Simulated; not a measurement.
# Quasiparticle gap of Te2Mo (layers cut from the bulk crystal)

Aim: the quasiparticle gap of Te2Mo (layers cut from the bulk crystal), starting from PBEsol.

Calculated with an electronic-structure code; PBEsol, then G0W0 on it, plane waves, PAW.

### 1. Set-up

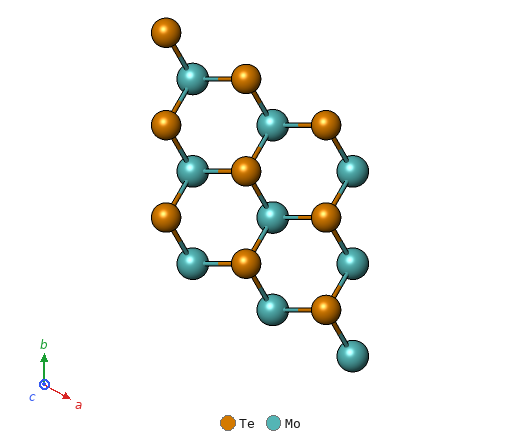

The cell as given, from above (tellurium orange, molybdenum teal). 3×3×1 cells are drawn.

The cell holds 3 atoms: 2 Te and 1 Mo. Its edges and angles: a = 3.518 Å, b = 3.518 Å, c = 34.400 Å, α = 90.0°, β = 90.0°, γ = 120.0°. It derives from Te2Mo. Vacuum lies along c.

The start is a generated structure, not a measured one. At the settings of the band run the largest force is still 0.09 eV/Å. Spin-orbit coupling is left out unless a step names it. The default PAW set here is soft_2. Its files were made with PBE. The Coulomb interaction is cut off across the vacuum.

### 2. Relaxation

The structure is relaxed first.

This step: DFT, PBEsol-D3(BJ), plane waves, PAW.

Contents of input.yaml:

```yaml
crystal:
  lattice:
    - [3.5182, 0.0, 0.0]
    - [-1.7591, 3.0468505756, 0.0]
    - [0.0, 0.0, 34.4]
  atoms:
    - { symbol: Te, position: [0.33333333, 0.66666667, 0.4475989993] }
    - { symbol: Mo, position: [0.66666667, 0.33333333, 0.5] }
    - { symbol: Te, position: [0.33333333, 0.66666667, 0.5524010007] }
  periodic: [true, true, false]
kpoints:
  mp_grid: { grid: [9, 9, 1] }
hamiltonian:
  xc: pbesol
  dispersion: d3bj
scf:
  occupations: { method: fermi_dirac, width: 0.02 }
relax:
  f_tol: 0.01
  max_steps: 100
  cell: {}
```

Launch:

```console
$ dft run input.yaml --threads 32 --pin off --max-ram 129024MiB --backend cuda --events-out ev --progress --plain --runs-dir out --devices 1 --max-vram 157GiB  # rebuilt from the run's record
```

Numbers of over 12 decimals in the logs are rounded to 6 here.

Output:

```text
The last accepted step is kept in <dir> (removed where the run ends without a failure and the disk answers)
GPUs: using 1 of 1 available (devices: 1).
Engine: dft, aarch64-unknown-linux-gnu
Pseudopotentials: kind: paw
Pseudopotential: Te, paw, valence charge 16, recommended cutoff 420 eV (normal), Te.paw
Pseudopotential: Mo, paw, valence charge 14, recommended cutoff 420 eV (normal), Mo.paw
Functional definition: PBEsol
  exchange = pbesol_x
  correlation = pbesol_c
[...]
Crystal: 3 atoms, lattice volume = 368.748 Å³
Basis set: ecut = 420 eV, 7177 PW (Γ), exchange–correlation on 48×48×480 points (8 copies of the dense FFT grid, shifted against one another)
Bands: 28, of which v1, the nominal top of the filled ones, is band 23 counted from 1 (22 counted from 0)
Symmetry: 12 space group operations
Space group: P-6m2 (ITA 187), of the structure as read, at distance tolerance 7.2e-5 Å
k-points: 12 of 81 (time reversal used)
Non-local potential: Te, projectors of the file, l = 0: 2, l = 1: 2, l = 2: 2, l = 3: 2
Non-local potential: Mo, projectors of the file, l = 0: 3, l = 1: 2, l = 2: 2, l = 3: 1
PAW form: soft (Blöchl's): semilocal exchange-correlation on the pseudo side does not see the compensation charge
PAW frozen core: Te, regenerated for the run's functional, and the local potential with it (the file was generated under x = pbe(κ = 0.804, μ = 0.219515), c = pbe(β = 0.066725))
PAW frozen core: Mo, regenerated for the run's functional, and the local potential with it (the file was generated under x = pbe(κ = 0.804, μ = 0.219515), c = pbe(β = 0.066725))
PAW one-centre angular grid: Te, 590 points (default); XC on 64 Gauss nodes
PAW one-centre angular grid: Mo, 590 points (default); XC on 64 Gauss nodes
Initial density: superposition of atomic densities (neutral atoms: chi_scale 0, normalization atom), corrected by the library's trained network
Initial wavefunctions: pseudopotential atomic-orbital guess
[...]
Functional: x = pbesol(κ = 0.804, μ = 0.123457), c = pbesol(β = 0.046)
SCF iter   1: F=—  HF=-18702.303904 eV  |F-HF|=—  |Δ(HF+E_count)|=         —  Δρ=2.56e-3  dr2=1.28e-2  ethr=1.77e-3  ⟨swp⟩=18.1  Hψ=2632  notcnv=0
preconditioner: auto → Resta (q_TF=auto, 1.929 Å⁻¹)  ε∞=2.3  [insulator: Δε(μ)=1.170 eV  Ē_g=7.314 eV  σ=0.020 eV  W_gap=1.00  n_scr=20 (ndim 8)  ℏωp=8.2 eV  f_vac=0.773  D(μ)=0.00/eV (n_scr^D=0)  ε∞_Penn≈2.3  vacuum switching on, ρ_ref=3.9e-3 e/Å³]
SCF iter   2: F=—  HF=-18702.303732 eV  |F-HF|=—  |Δ(HF+E_count)|=   1.72e-4  Δρ=1.38e-3  dr2=9.27e-3  ethr=2.78e-5  ⟨swp⟩=3.8  Hψ=895  notcnv=0  defer=12
[...]
SCF iter   8: F=-18702.305356 eV  HF=-18702.305356 eV  |F-HF|=2.46e-8  |Δ(HF+E_count)|=   3.53e-7  Δρ=1.27e-6  dr2=6.93e-9  ethr=2.17e-10  ⟨swp⟩=7.2  Hψ=1520  notcnv=0
SCF 1 converged in 8 iterations: F = -18702.305356 eV  dr2 = 6.93e-9
  greatest PAW one-centre occupation: 0.999 electrons in one spin orbital (limit 2), on the Mo atom at site 1 (counted from 0), in its partial waves of l = 0
relax step   1: F+E_penalty+E_count = -18702.30535636 eV  Δ(F+E_penalty+E_count) = +0.000e0 eV  max|allowed force component| = 2.173e-1 eV/Å  Δτ_max = 0.0000 Å  P = -2.716 N/m  Ω = 368.748 Å³  fix = [c, alpha, beta]  reactions: c -0.000 N/m  (8 SCF iters, dr2 threshold 1.00e-7 eV, accepted)
[...]
relax step   2: F+E_penalty+E_count = -18702.32478568 eV  Δ(F+E_penalty+E_count) = -1.943e-2 eV  max|allowed force component| = 5.025e-1 eV/Å  Δτ_max = 0.0150 Å  P = +1.537 N/m  Ω = 350.766 Å³  energy of the carried Pulay correction = +7.006e-4 eV  fix = [c, alpha, beta]  reactions: c +0.000 N/m  (8 SCF iters, dr2 threshold 3.00e-7 eV, accepted)
[...]
relax step   3: F+E_penalty+E_count = -18702.33877561 eV  Δ(F+E_penalty+E_count) = -1.399e-2 eV  max|allowed force component| = 1.784e-1 eV/Å  Δτ_max = 0.0464 Å  P = +0.110 N/m  Ω = 350.485 Å³  energy of the carried Pulay correction = +7.119e-4 eV  fix = [c, alpha, beta]  reactions: c +0.000 N/m  (6 SCF iters, dr2 threshold 3.00e-7 eV, accepted)
[...]
relax step   4: F+E_penalty+E_count = -18702.34212683 eV  Δ(F+E_penalty+E_count) = -3.351e-3 eV  max|allowed force component| = 7.941e-3 eV/Å  Δτ_max = 0.0190 Å  P = -0.125 N/m  Ω = 354.079 Å³  energy of the carried Pulay correction = +5.689e-4 eV  fix = [c, alpha, beta]  reactions: c -0.000 N/m  (6 SCF iters, dr2 threshold 3.00e-7 eV, accepted)
[...]
relax step   5: F+E_penalty+E_count = -18702.34222223 eV  Δ(F+E_penalty+E_count) = -9.540e-5 eV  max|allowed force component| = 9.564e-4 eV/Å  Δτ_max = 0.0007 Å  P = +0.004 N/m  Ω = 353.408 Å³  energy of the carried Pulay correction = +5.955e-4 eV  fix = [c, alpha, beta]  reactions: c +0.000 N/m  (5 SCF iters, dr2 threshold 2.12e-8 eV, accepted)
[...]
relax step   6: F+E_penalty+E_count = -18702.34162549 eV  Δ(F+E_penalty+E_count) = +5.967e-4 eV  max|allowed force component| = 1.071e-3 eV/Å  Δτ_max = 0.0000 Å  P = +0.005 N/m  Ω = 353.408 Å³  fix = [c, alpha, beta]  reactions: c +0.000 N/m  stress off target by 4.61e-3 N/m on what of the cell is left free  SCF on the basis re-selected at this cell (its energy is not comparable with the rows above)  (7 SCF iters)
basis re-selected at this cell: Δ(F+E_penalty+E_count) = +5.967e-4 eV, ΔP = +0.000 N/m vs the last step (what re-selecting the basis moved, of the pressure what is left beyond the Pulay correction that the steps carried, after the strain that the cell walked since its last selection, with what the two solves' SCF thresholds leave and, on support functions, any second-order correction that the steps lacked; it is no m [...]
SCF converged after 7 iterations
Free energy (F): -18702.341625 eV
Harris-Foulkes:  -18702.341625 eV  (|F-HF|=5.09e-11)
Internal energy: -18702.341625 eV  (E = F + TS)
E sigma→0 (E₀):  -18702.341625 eV
Fermi energy:    -4.250899 eV
--- Per-component energies (eV) ---
  E_band       = -1361.451392
  E_kinetic    = 807.215636
  E_local      = -129099.711201  (includes V_loc(G=0)·N_el)
  E_nonlocal   = -469.476773
  E_hartree    = 64373.372186
  E_xc         = -430.795910
  E_vxc        = -438.980836  (∫ρ·V_xc dr)
  E_paw        = -12314.450189  (= ΣΔE_a)
  E_vpaw       = -907.242081  (= ΣTr[D̂ρ^β])
  E_aug_tail   = -0.000308  (compensation charges beyond the density's cutoff)
  E_ewald      = 58431.625062
  E_disp       = -1.079057  (pairwise vdW)
  E_core_change = 0.958930  (= ΣΔE_core)
  E_smearing   = -0.000000  (= −TS)
  E_closure    = 0.000000  (closes the sum)
  Σ components = -18702.341625   (vs F -18702.341625, Δ=0.00e0)
--- Forces (eV/Å), atoms counted from 1 ---
  atom   1  Te     0.00000000     0.00000000    -0.00107121
  atom   2  Mo     0.00000000    -0.00000000     0.00000000
  atom   3  Te     0.00000000     0.00000000     0.00107121
  max |Σ_I F_I| component: 1.85e-17 eV/Å
--- 2D stress c σ (N/m, compression-positive) ---
        0.004612      -0.000000       0.000000
        0.000000       0.004612       0.000000
        0.000000       0.000000       0.000000
  P = ½ c Tr σ = 0.0046 N/m
--- Band table (eV; the first three rows and the last of 12) ---
[... rows of the band table ...]
  ° read free of the cell's end (the report's vacuum.weakly_bound_levels)
--- Relaxed structure (5 steps of the walk, 5 accepted, 1 SCFs on fresh bases) ---
  F+E_penalty+E_count = -18702.34162549 eV   max|allowed force component| = 1.071e-3 eV/Å   (the final SCF, on the basis selected at the relaxed cell)
  cell:  # Å, volume = 353.4082 Å³
    - [3.444243, -8.21090781029746e-18, 0.0]
    - [-1.722121, 2.982802, 0.0]
    - [0.0, 0.0, 34.4]
  atoms:
    - { symbol: Te, position: [0.333333, 0.666667, 0.447219] }
    - { symbol: Mo, position: [0.666667, 0.333333, 0.500000] }
    - { symbol: Te, position: [0.333333, 0.666667, 0.552781] }
```

Wall time 2.8 s (1 × NVIDIA GB200 with 32 threads of Arm Neoverse V2, shared host); peak memory 1.2 GiB; 11 s of CPU time.

Relaxation path:

| step | energy less that of the first step (eV) | largest force component (eV/Å) | volume (Å³) |
| --- | --- | --- | --- |
| 1 | 0.0000 | 0.2173 | 368.75 |
| 2 | -0.0194 | 0.5025 | 350.77 |
| 3 | -0.0334 | 0.1784 | 350.48 |
| 4 | -0.0368 | 0.0079 | 354.08 |
| 5 | -0.0369 | 0.0010 | 353.41 |
| 6* | -0.0363 | 0.0011 | 353.41 |

Relaxation steps marked * repeat the geometry before them on a plane-wave basis chosen anew for their cell, so energy and pressure can jump there.

The run keeps the 12 symmetry operations that it works with, so distortions that break them were not tested.

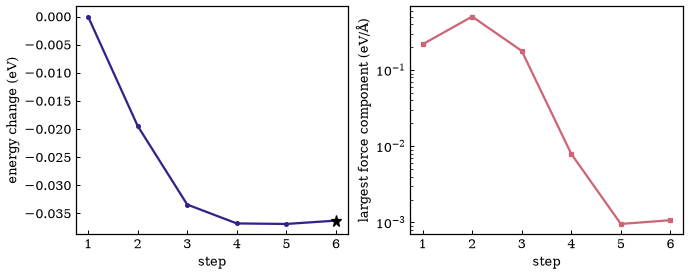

Energy and largest force along the relaxation. Stars mark steps on a basis chosen anew.

| cell as run | before | after | change |
| --- | --- | --- | --- |
| a (Å) | 3.518 | 3.444 | -2.1 % |
| b (Å) | 3.518 | 3.444 | -2.1 % |

The atoms that moved most (Å, along periodic axes as changes of fractional coordinates times the final cell, across vacuum about the mean position):

| atom | dx | dy | dz | length |
| --- | --- | --- | --- | --- |
| Te1 | 0.000 | 0.000 | -0.013 | 0.013 |
| Te3 | 0.000 | 0.000 | 0.013 | 0.013 |

Final coordinates:

```xyz
3
Lattice="3.4442 0.0000 0.0000 -1.7221 2.9828 0.0000 0.0000 0.0000 34.4000" Properties=species:S:1:pos:R:3
Te    0.0000    1.9885   15.3843
Mo    1.7221    0.9943   17.2000
Te    0.0000    1.9885   19.0157
```

The program's warnings for this run: band table not solved further.

### 3. The PBEsol band structure

Levels along a band path and on the mesh show where this functional puts the band edges.

This step: DFT, PBEsol, plane waves, PAW.

The cell differs from the one that the last finished run ended in (c 34.400 → 30.500 Å).

Contents of input.yaml:

```yaml
crystal:
  lattice:
    - [3.4442427173, 0.0, 0.0]
    - [-1.7221213586, 2.98280169, 0.0]
    - [0.0, 0.0, 30.5]
  atoms:
    - { symbol: Te, position: [0.3333333333, 0.6666666667, 0.4404695171] }
    - { symbol: Mo, position: [0.6666666667, 0.3333333333, 0.5] }
    - { symbol: Te, position: [0.3333333333, 0.6666666667, 0.5595304829] }
  periodic: [true, true, false]
kpoints:
  mp_grid: { grid: [6, 6, 1] }
  band_path:
    path:
      - [0, 0, 0]
      - [0.5, 0, 0]
      - [0.3333333333333, 0.3333333333333, 0]
      - [0, 0, 0]
    npoints: 6
hamiltonian:
  xc: pbesol
scf:
  occupations: { method: fermi_dirac, width: 0.02 }
  n_extra_bands: 5
output:
  eigenvalues: true
  forces: true
  stress: true
```

Output:

```text
[...]
GPUs: using 1 of 1 available (devices: 1).
[...]
device memory: the entry about to start is reckoned to put 9.3 GiB on a device that reports 182.5 GiB free (of which the cap on the GPU budget leaves the run 157.0 GiB)
GPU FFT provider: cuFFT
GPU libraries: cuBLAS 13.8.1, cuFFT 12.4.0, cuSOLVER 12.3.2
GPU matrix products: emulated (plane waves: as basis.precision tells), large ones in fixed point in workspaces of 1.00 GiB
Crystal: 3 atoms, lattice volume = 313.342 Å³
Basis set: ecut = 420 eV, 6089 PW (Γ), exchange–correlation on 48×48×432 points (8 copies of the dense FFT grid, shifted against one another)
Bands: 28, of which v1, the nominal top of the filled ones, is band 23 counted from 1 (22 counted from 0)
Symmetry: 12 space group operations
[...]
k-points: 7 of 36 (time reversal used)
[...]
GPU buffer pool allocated for 124416 grid points (all kernels)
GPU transforms: local potential and band sums: pruned to the plane-wave sphere, on 24×24×216
[...]
SCF iter   1: F=—  HF=-18701.262164 eV  |F-HF|=—  |Δ(HF+E_count)|=         —  Δρ=2.94e-3  dr2=1.64e-2  ethr=1.77e-3  ⟨swp⟩=17.1  Hψ=1507  notcnv=0
[...]
SCF iter   7: F=-18701.261047 eV  HF=-18701.261047 eV  |F-HF|=5.51e-8  |Δ(HF+E_count)|=   1.78e-6  Δρ=3.24e-6  dr2=4.52e-8  ethr=2.17e-10  ⟨swp⟩=16.3  Hψ=1317  notcnv=0
SCF 1 converged in 7 iterations: F = -18701.261047 eV  dr2 = 4.52e-8
[...]
NSCF: frozen V_eff on 19 k-points, pencils in batches of 32, up to order 124
SCF converged after 7 iterations
Free energy (F): -18701.261047 eV
[...]
Internal energy: -18701.261047 eV  (E = F + TS)
E sigma→0 (E₀):  -18701.261047 eV
Fermi energy:    -4.260688 eV
[...]
--- Forces (eV/Å), atoms counted from 1 ---
  atom   1  Te    -0.00000000    -0.00000000    -0.08864858
  atom   2  Mo    -0.00000000     0.00000000     0.00000000
  atom   3  Te    -0.00000000    -0.00000000     0.08864858
  max |Σ_I F_I| component: 2.31e-17 eV/Å
--- 2D stress c σ (N/m, compression-positive) ---
        1.757245       0.000000       0.000000
        0.000000       1.757245       0.000000
        0.000000       0.000000       0.000000
  P = ½ c Tr σ = 1.7572 N/m
--- Band table (eV; the first three rows and the last of 7) ---
[... rows of the band table ...]
  ° read free of the cell's end (the report's vacuum.weakly_bound_levels)
```

Run time: 1.6 s. Hardware: 1 × NVIDIA GB200 with 32 threads; peak memory 1.2 GiB.

Reading the cycles: dr2 is the Hartree energy of the density residual (eV), the measure of convergence; HF is the Harris–Foulkes estimate of the energy, which meets the free energy F at convergence.

Numbers from this step:

```
filled bands                    : 23
gap                             : 1.271 eV
valence top at                  : K
conduction bottom at            : k = (0.167, 0.167, 0.000)
least direct gap                : 1.320 eV
cell height                     : 30.50 Å
thickness between outer atoms   : 3.631 Å
ionisation potential (top face) : 4.885 eV
electron affinity (top face)    : 3.614 eV
```

Over mesh and path the gap is 1.271 eV, from k = (0.333, 0.333, 0.000) to k = (0.167, 0.167, 0.000). The least direct gap found is 1.320 eV, at k = (0.333, 0.333, 0.000).

The electronic bands at the labelled points (eV, zero at the top of the highest nominally filled band):

| point | band 20 | band 21 | band 22 | band 23 | band 24 | band 25 | band 26 | band 27 |
| --- | --- | --- | --- | --- | --- | --- | --- | --- |
| Γ | -1.57 | -0.76 | -0.76 | -0.71 | 3.43 | 3.43 | 3.73 | 3.73 |
| M | -2.29 | -1.81 | -0.83 | -0.09 | 1.65 | 1.89 | 3.41 | 3.89 |
| K | -3.18 | -2.94 | -1.85 | 0.00 | 1.32 | 1.77 | 2.78 | 4.42 |
| Γ | -1.57 | -0.76 | -0.76 | -0.71 | 3.43 | 3.43 | 3.73 | 3.73 |

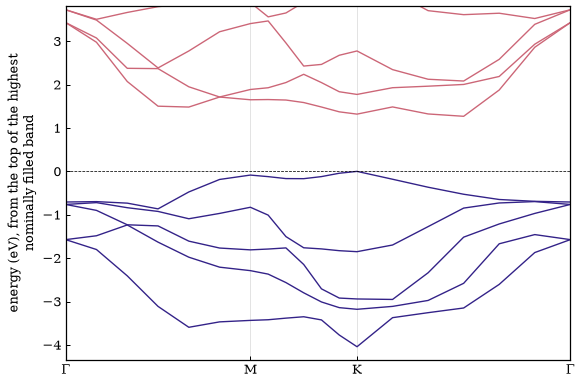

Electronic bands along the path; lines of filled and empty bands in two colours.

[end of part 1 of 2]

[Paths, hosts, dates, memory and timing lines, banners, echoed tables and standing remarks are left out of the program output.]

[Logs are printed without paths, hosts, clocks, repeated set-up lines and the standing remarks that a program may print on its own settings, such as how far it seeks lower states.]

[Runs of the session that timed out or met a known fault of the program may be left out.]

[Cells called generated may have been cut or substituted from an entry of the Crystallography Open Database or the Materials Project.]

[Hosts, paths, dates, database ids (printed as entryN), source tags and the programs' standing remarks are cut or masked in the printed files.]
